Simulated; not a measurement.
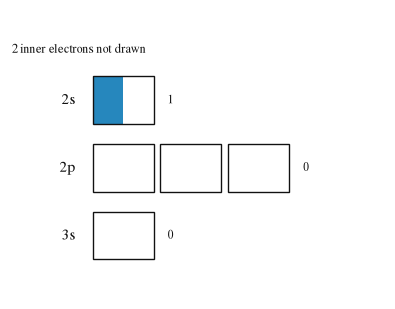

The outer shells as the input fills them: a box for each of the 2l + 1 orbitals, shaded by the share of the shell that is filled, with the electron count at the right.

**Atomic calculation, with input and output: Be⁺**

- system: the beryllium ion Be⁺ in the configuration [He] 2s1.
- method: scalar-relativistic Kohn-Sham, PBE, spin-unpolarised, spherical densities, point nucleus (the in-house radial solver)

## Input
```
Z 4
configuration [He] 2s1 2p0 3s0
relativity scalar-relativistic
functional pbe,pbe
spin unpolarised
nucleus point
c 137.035999084
```

Energies in input and log are in hartree, lengths in bohr.

Hardware: 1 CPU thread, shared host.

## Log
```
1s      1   2.0000          -4.32864237
2s      1   1.0000          -0.50348370
2p      1   0.0000          -0.35926630
3s      1   0.0000          -0.13488896
Etot -14.281896009715595
Ekin 14.232213921510091
Encl -31.830312460625542
Eh 5.812130653527273
Exc -2.495928124127418
err 1.5042200000192973e-09
it 15
```

## Orbitals

```csv
orbital,occupation,energy (eV),⟨r⟩ (bohr),outer maximum (bohr)
1s,2,−117.788,0.4198,0.266
2s,1,−13.700,2.289,1.89
2p,0,−9.776,2.394,1.89
```

## Slater integrals of the outer shells (hartree)

| integral | value |
| --- | --- |
| F0(2s,2s) | 0.3952 |
| F0(2s,1s) | 0.5531 |
| G0(2s,1s) | 0.0403 |
| F0(2s,2p) | 0.3870 |
| G1(2s,2p) | 0.2444 |
| F0(1s,1s) | 2.2542 |
| F0(1s,2p) | 0.5317 |
| G1(1s,2p) | 0.0469 |

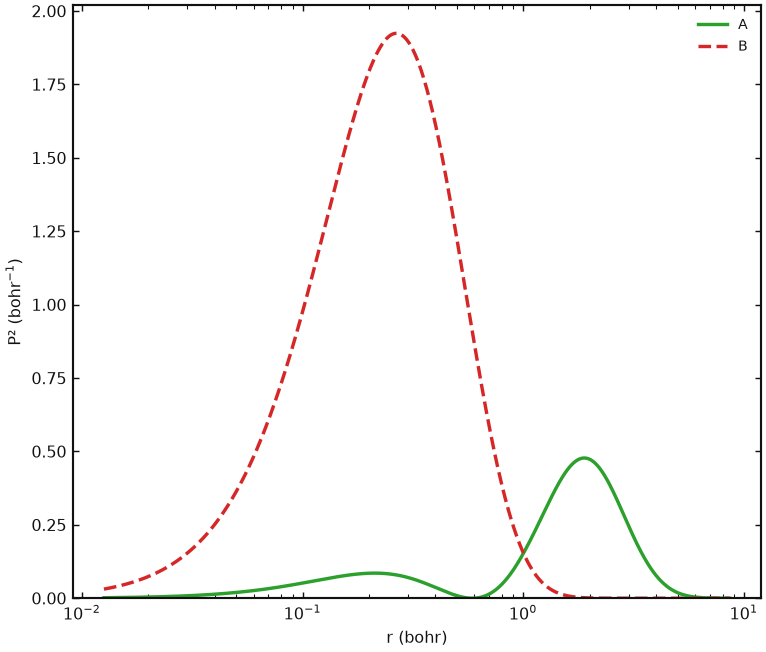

The radial probability densities P² of 1s and 2s. A is 2s; B is 1s. 1s: outer maximum at 0.266 bohr, ⟨r⟩ = 0.420 bohr, 0 nodes, eigenvalue −117.8 eV; 2s: outer maximum at 1.89 bohr, ⟨r⟩ = 2.29 bohr, 1 node, eigenvalue −13.7 eV.

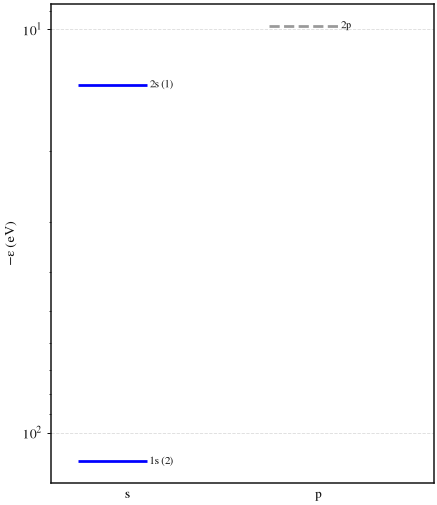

The occupied levels and a few empty ones, on a logarithmic scale of binding energy, are drawn by angular momentum (occupations in brackets, empty levels dashed). The highest occupied level is 2s at −13.7 eV. From the top down the occupied levels run 2s (−13.7 eV), 1s (−117.8 eV). The lowest empty level drawn is 2p at −9.78 eV. The measured ionisation energy (NIST) is 18.2 eV; minus the highest level, 13.7 eV, lies 25 % below it, as is usual for a semilocal functional, whose potential decays too fast.

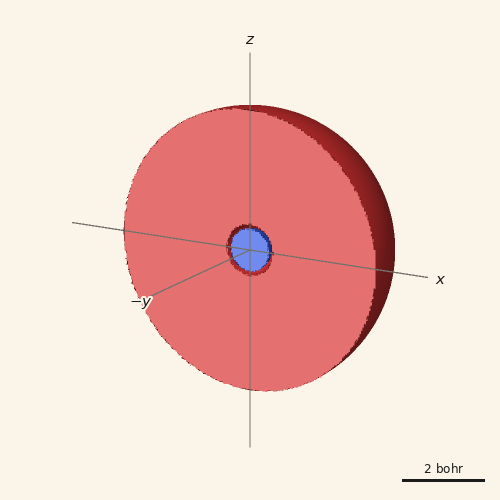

The 2s orbital. The radial function comes from the spherical calculation and is multiplied by a real spherical harmonic; the overall sign is chosen so that the largest lobe of P(r) is positive; at the scalar-relativistic level it is the large component. The surface of constant |ψ| that holds about 90 % of the electron is drawn, red where ψ is positive and blue where it is negative, with the half in front of the xz plane cut away and the cut face painted. It has no angular node and 1 radial node, at r = 0.588 bohr. The outermost maximum of P² lies at 1.89 bohr, ⟨r⟩ = 2.29 bohr, 90 % of the charge lies within 3.56 bohr, and the eigenvalue is −13.7 eV, with 1 electron in the shell.

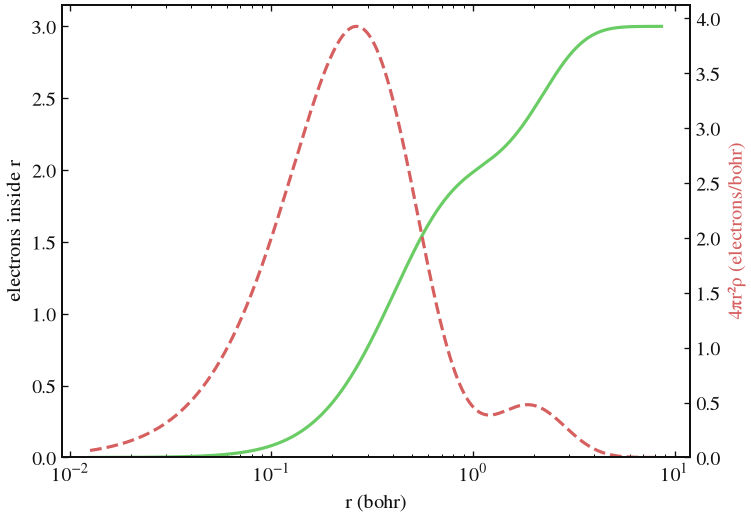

The number of electrons inside radius r (solid) and the radial density 4πr²ρ (dashed). The count levels off at 3 electrons. Half of them lie within 0.538 bohr, 90 % within 2.67 bohr and 99 % within 4.40 bohr. The radial density has a minimum at 1.20 bohr, where the count stands at 2.1; this parts the shells that the density resolves.

## Results in brief

- outcome: converged
- total energy: −14.281896 hartree
- kinetic energy: 14.232214 hartree
- electron–nucleus energy: −31.830312 hartree
- Hartree energy: 5.812131 hartree
- exchange–correlation energy: −2.495928 hartree
- radius at density 0.001 e/bohr³: 3.46 bohr
- SCF iterations: 15

Time and hardware: the run behind this took 0.04 s on one thread (processor not recorded).
